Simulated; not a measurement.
# Where Mn_Ca puts its levels in the gap of CaO (Fm-3m), part 2 of 2

Wanted: the transition levels of a substitutional impurity in CaO (Fm-3m), from a cell of 54 host atoms with 1 Ca taken out and 1 Mn put in.

Place-levels on r2SCAN runs: charge-transition levels and formation energies with image-charge correction and potential alignment at the atomic sites; PAW set soft_1.

So far: The starting structure; Charge states.

### 3. place-levels, r2SCAN

A charged cell interacts with its images and the background, and its potential has another zero than the host's. place-levels removes the first by a point-charge model, screened by the static dielectric constant since the ions have relaxed around the charge, and the second by comparing potentials at atoms far from the defect.

The host is a run of the defect-free crystal in the same cutoffs, grids and k-points, so that basis and sampling errors cancel in part in the differences. The host is run in a cell of 2 atoms on a matching mesh. Its band edges are searched through the zone by a band path, so the gap is smaller than, or equal to, that on the mesh. Chemical potentials are energies per atom of Ca (fcc) and Mn (gamma-Mn, layered antiferromagnet), run with the same functional and cutoff.

File levels.point.yaml:

```yaml
host:
  run: host.point.run
states: [qm1.point.run, qm1_M4.point.run, qm1_M2.point.run, q0_M1.point.run, q0_M5.point.run, q0_M3.point.run, qp1.point.run, qp1_M4.point.run, qp1_M2.point.run]
geometry_from:
  qm1.point.run: qm1.relax.run
  qm1_M4.point.run: qm1_M4.relax.run
  qm1_M2.point.run: qm1_M2.relax.run
  q0_M1.point.run: q0_M1.relax.run
  q0_M5.point.run: q0_M5.relax.run
  q0_M3.point.run: q0_M3.relax.run
  qp1.point.run: qp1.relax.run
  qp1_M4.point.run: qp1_M4.relax.run
  qp1_M2.point.run: qp1_M2.relax_smeared.run
chemical_potentials:
  Ca:
    energy: -1821.671293
    dataset: <sha256 of the dataset>
  Mn:
    energy: -3903.948704
    dataset: "<sha256 of the dataset>"
epsilon: 3.85
static_epsilon: 16.67
vertical:
  - { from: qm1.point.run, to: qm1.point_neutral.run }
  - { from: qm1_M4.point.run, to: qm1_M4.point_neutral.run }
  - { from: qm1_M2.point.run, to: qm1_M2.point_neutral.run }
  - { from: qp1.point.run, to: qp1.point_neutral.run }
  - { from: qp1_M4.point.run, to: qp1_M4.point_neutral.run }
  - { from: qp1_M2.point.run, to: qp1_M2.point_neutral.run }
```

On the command line:

```sh
dft place-levels levels.point.yaml -- --threads 4 --pin off --max-ram 15073MiB
```

The log of the run:

```text
[... repeated set-up lines and file paths are left out, and long positions are rounded to six places ...]
(+1/0) 1.522 eV above the valence edge, 2.676 eV under the conduction edge
(0/-1) 4.264 eV above the valence edge (+4.476 eV without the band-filling correction), in the conduction band
formation energy of charge +1: +1.416 eV with the Fermi level at the valence edge
formation energy of charge 0: +2.938 eV with the Fermi level at the valence edge
formation energy of charge -1: +7.202 eV with the Fermi level at the valence edge
vertical -1 to 0: no energy, since no alignment is typed
  the change from vertical[0].from (qm1.point.run) to vertical[0].to (qm1.point_neutral.run): by its potential at epsilon 3.85 it stands at 0.666 0.667 0.334, with an rms radius of about 1.9 Å (1.1 1.1 1.1 Å across the planes of the cell's vectors); [...]
vertical -1 to 0: no energy, since no alignment is typed
  the change from vertical[1].from (qm1_M4.point.run) to vertical[1].to (qm1_M4.point_neutral.run): by its potential at epsilon 3.85 it stands at 0.666 0.667 0.333, with an rms radius of about 4.5 Å (2.6 2.6 2.6 Å across the planes of the cell's vectors); [...]
vertical -1 to 0: no energy, since no alignment is typed
  the change from vertical[2].from (qm1_M2.point.run) to vertical[2].to (qm1_M2.point_neutral.run): by its potential at epsilon 3.85 it stands at 0.667 0.666 0.336, with an rms radius of about 2.2 Å (1.2 1.3 1.3 Å across the planes of the cell's vectors); [...]
vertical +1 to 0: no energy, since no alignment is typed
  the change from vertical[3].from (qp1.point.run) to vertical[3].to (qp1.point_neutral.run): by its potential at epsilon 3.85 it stands at 0.663 0.666 0.332, with an rms radius of about 2.4 Å (1.4 1.4 1.4 Å across the planes of the cell's vectors); [...]
vertical +1 to 0: no energy, since no alignment is typed
  the change from vertical[4].from (qp1_M4.point.run) to vertical[4].to (qp1_M4.point_neutral.run): by its potential at epsilon 3.85 it stands at 0.666 0.666 0.334, with an rms radius of about 1.9 Å (1.1 1.1 1.1 Å across the planes of the cell's vectors); [...]
vertical +1 to 0: no energy, since no alignment is typed
  the change from vertical[5].from (qp1_M2.point.run) to vertical[5].to (qp1_M2.point_neutral.run): by its potential at epsilon 3.85 it stands at 0.667 0.666 0.333, with an rms radius of about 2.2 Å (1.3 1.3 1.3 Å across the planes of the cell's vectors); [...]
  edges by r2scan, gap 4.197 eV; the host is sampled to repeats of 20.35 Å
  the defect's cells are sampled to repeats of 20.35 Å, like sampling
  charge +1: -66728.8289 eV with its correction of +0.126 eV, at epsilon 16.67, aligned at sites: -0.0114 eV, mean over 21 atomic sites at or beyond 5.09 Å from the defect at [0.6667, 0.6667, 0.3333], with -0.000000 for the charge's moments and without [...]
  charge 0: +0.000 eV for its dipole among its images, +0.000 omitted
  charge -1: -66707.9571 eV with its correction of +0.108 eV, at epsilon 16.67, aligned at sites: +0.0300 eV, mean over 21 atomic sites at or beyond 5.09 Å from the defect at [0.6667, 0.6667, 0.3333], with +0.000000 for the charge's moments and without [...]
  charge +1: states[8] (qp1_M2.point.run) stands 1.143 eV higher, with a moment of 2.00 μB against 4.00
  charge +1: states[6] (qp1.point.run) stands 3.094 eV higher, with a moment of 0.00 μB against 4.00
  charge 0: states[5] (q0_M3.point.run) stands 1.835 eV higher, with a moment of 3.00 μB against 5.00
  charge 0: states[3] (q0_M1.point.run) stands 2.154 eV higher, with a moment of 1.00 μB against 5.00
  charge -1: states[2] (qm1_M2.point.run) stands 1.561 eV higher, with a moment of 2.00 μB against 4.00
  charge -1: states[0] (qm1.point.run) stands 2.081 eV higher, with a moment of 0.00 μB against 4.00
  of states[7] (qp1_M4.point.run): its alignment with the host at atomic sites is doubtful: the cell is too small to show whether the defect's potential has decayed: take a larger one; stability_check_not_made
  of states[4] (q0_M5.point.run): its alignment with the host at atomic sites is doubtful: the cell is too small to show whether the defect's potential has decayed: take a larger one; stability_check_not_made
  of states[1] (qm1_M4.point.run): it parts from the run at its places by a charge that spreads by about 2.6 Å along one vector (1.4 Å or more is wide), by its potential at epsilon 3.85, taken for that of held ions (one typed too small widens it), where the [...]
  of states[8] (qp1_M2.point.run): its alignment with the host at atomic sites is doubtful: the cell is too small to show whether the defect's potential has decayed: take a larger one; stability_check_not_made
  of states[6] (qp1.point.run): its alignment with the host at atomic sites is doubtful: the cell is too small to show whether the defect's potential has decayed: take a larger one
  of states[5] (q0_M3.point.run): its alignment with the host at atomic sites is doubtful: the cell is too small to show whether the defect's potential has decayed: take a larger one; stability_check_not_made
  of states[3] (q0_M1.point.run): its alignment with the host at atomic sites is doubtful: the cell is too small to show whether the defect's potential has decayed: take a larger one; stability_check_not_made
  of states[2] (qm1_M2.point.run): its alignment with the host at atomic sites is doubtful: the cell is too small to show whether the defect's potential has decayed: take a larger one; stability_check_not_made
  of states[0] (qm1.point.run): its alignment with the host at atomic sites is doubtful: the cell is too small to show whether the defect's potential has decayed: take a larger one
  of vertical[0].to (qm1.point_neutral.run): stability_check_not_made
  of vertical[1].from (qm1_M4.point.run): stability_check_not_made; [...]
  of vertical[1].to (qm1_M4.point_neutral.run): stability_check_not_made
  of vertical[2].from (qm1_M2.point.run): stability_check_not_made
  of vertical[2].to (qm1_M2.point_neutral.run): stability_check_not_made
  of vertical[3].to (qp1.point_neutral.run): stability_check_not_made
  of vertical[4].from (qp1_M4.point.run): stability_check_not_made
  of vertical[4].to (qp1_M4.point_neutral.run): stability_check_not_made
  of vertical[5].from (qp1_M2.point.run): stability_check_not_made
  of vertical[5].to (qp1_M2.point_neutral.run): stability_check_not_made
```

Run time: 0.85 s. Hardware: 4 threads of Arm Neoverse V2, shared host.

Levels between the charges placed, in eV above the valence top:

|  | gap (eV) | (+1/0) | (0/−1) |
| --- | --- | --- | --- |
| r2SCAN | 4.20 | 1.52 | 4.26 |

Corrections by state:

```csv
charge,moment (μB),image terms and alignment (eV),band filling (eV),ε used,"over the lowest of its charge, as the program ranks them, band filling apart (eV)"
+1,4.0,0.126,-,16.67,0.000
0,5.0,0.000,-,-,0.000
−1,4.0,0.108,-0.212,16.67,0.000
+1,2.0,0.120,-,16.67,1.143
+1,0.0,0.112,-,16.67,3.094
0,3.0,0.000,-,-,1.835
0,1.0,0.000,-,-,2.154
−1,2.0,0.156,-,16.67,1.561
−1,0.0,0.164,-,16.67,2.081
```

The charged structures listed were also run neutral, and place-levels reads from each pair, by the potential or the spins, how wide the charge is by which they differ; that can be the carrier of either run.

```csv
charge,rms radius (Å),spread where it is widest against the cell (Å),wide from (Å),reading
+1,1.9,1.14,1.44,narrow
−1,4.5,2.64,1.44,wide
```

The neutral runs of these pairs need not share the spin of the lowest neutral state, and very wide values only mean spread over the cell.

From the program's caveats on the states, each cut to its opening words:

- charge +1 (4 μB), 0 (5 μB), −1 (4 μB), +1 (2 μB), +1, 0 (3 μB), 0 (1 μB), −1 (2 μB), −1: its alignment with the host at atomic sites is doubtful: the cell is too small to show whether the defect's potential has decayed: take a larger one
- charge +1 (4 μB), 0 (5 μB), −1 (4 μB), +1 (2 μB), 0 (3 μB), 0 (1 μB), −1 (2 μB): flagged: stability check not made
- charge −1 (4 μB): it parts from the run at its places by a charge that spreads by about 2.6 Å along one vector (1.4 Å or more is wide), by its potential at epsilon 3.85, taken [...]
- charge −1 (4 μB): a band-filling correction moves a carrier to the host's band edge, which changes its energy by -0.212 eV
- charge −1 (4 μB): the host's ions (past the first shell or, of a walk that freed a part, those that it held) aren't shown at rest: they stand up to 0.042 Å off their sites, 0.71 [...]

The host's formation energy from the elements is -3.216 eV per atom; it sets how far the chemical potentials can move.

Limit set by the element alone; other compounds of these elements are not counted. Chemical potentials from the elements' reference states: Ca 0.00 eV, O -6.43 eV, Mn 0.00 eV. Formation energies (Ca-rich), with the Fermi level at the valence top and at the conduction bottom (gap 4.20 eV):

```
charge  at valence top (eV)  at conduction bottom (eV)  correction included (eV)
    +1                 1.42                       5.61                      0.13
     0                 2.94                       2.94                      0.00
    −1                 7.20                       3.00                     -0.10
```

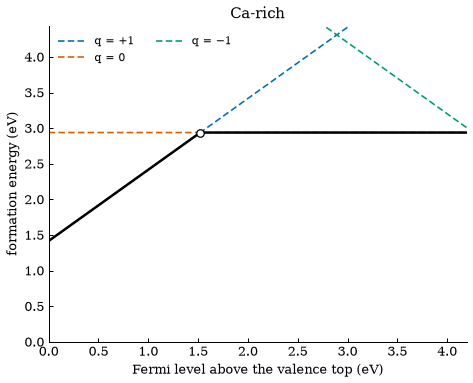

Formation energy against Fermi level; the thick line follows the lowest charge state and circles mark the transition levels.

Limit set by the element alone; other compounds of these elements are not counted. Chemical potentials from the elements' reference states: O 0.00 eV, Ca -6.43 eV, Mn 0.00 eV. Formation energy by charge state (O-rich; gap 4.20 eV):

| charge | at valence top (eV) | at conduction bottom (eV) | correction included (eV) |
| --- | --- | --- | --- |
| +1 | -5.02 | -0.82 | 0.13 |
| 0 | -3.49 | -3.49 | 0.00 |
| −1 | 0.77 | -3.43 | -0.10 |

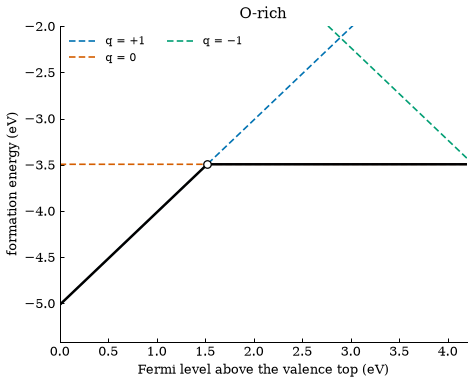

Formation energy against Fermi level; the thick line follows the lowest charge state and circles mark the transition levels.

The charge transition levels (eV, zero at the valence-band top of the host):

```csv
,conduction bottom,valence top
Mn_Ca,4.20,0.00
```

```
        level  energy (eV)
Mn_Ca  (+1/0)         1.52
Mn_Ca  (0/−1)         4.26
```

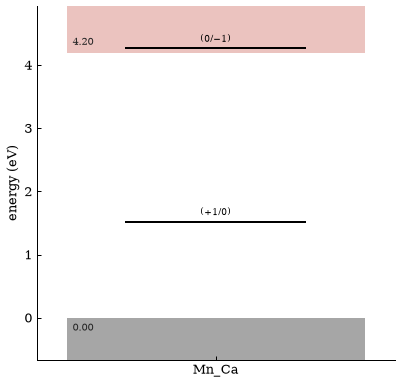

Charge transition levels. Shaded: valence and conduction bands.

### 4. What came out

- gap of the host: 4.20 eV (r2SCAN)
- level (plus 1/0): 1.52 eV above the valence top
- level (0/minus 1): 4.26 eV above the valence top, past the conduction bottom (4.48 eV above the valence top without the band-filling term)
- lowest of the charges placed, just above the valence top (0.02 eV): +1
- lowest of the charges placed, just below the conduction bottom (0.02 eV): 0
- lowest formation energy at mid-gap of the charges run, Ca-rich: 2.94 eV
- lowest formation energy at mid-gap of the charges run, O-rich: -3.49 eV

What this shows: Of the charges placed (−1, 0 and +1), the lowest changes at 1.52 eV (+1/0) above the valence top, in a gap of 4.20 eV. Charges above +1 were not placed, so these runs say nothing of levels that involve them. States placed: +1 at 4 μB, 2 μB and 0 μB; 0 at 5 μB, 3 μB and 1 μB; −1 at 4 μB, 2 μB and 0 μB. Other spin states or structures, where not listed, weren't placed. The program finds carriers beyond a band edge of the host and adds a band-filling term at charge −1 (-0.21 eV); steps to such a charge show no bound level, and a defect level inside a band would be read the same way. Mn is taken at its element; compounds, which aren't counted here, bound the chemical potentials and would shift these formation energies. The lowest formation energy (O-rich) is negative across the gap, so the defect would form by itself: these chemical potentials lie beyond what competing compounds allow, or the host is unstable against it. The program doubts the alignment of potentials for at least one state, a sign that the cell is small. Keep in mind: r2SCAN makes the gap too small and tends to spread out bound carriers; where a gas molecule sets a chemical potential or the host's formation energy, its binding is uncorrected; force components of up to 0.17 eV/Å remain in a run at the final settings.

[Logs are printed without paths, hosts, clocks, repeated set-up lines and the standing remarks that a program may print on its own settings, such as how far it seeks lower states.]

[Hosts, paths, dates, database ids (printed as entryN), source tags and the programs' standing remarks are cut or masked in the printed files.]

[Where a table of states has a column of steps, it counts the stored structures, which are thinned; the runs took as many ionic steps or more.]

[A defect's name tells the site on which it was built; relaxed atoms can leave that site.]

[For some hosts the program warned that the k-mesh of the response run may be too coarse for force constants and the static dielectric constant; such warnings are not shown here.]
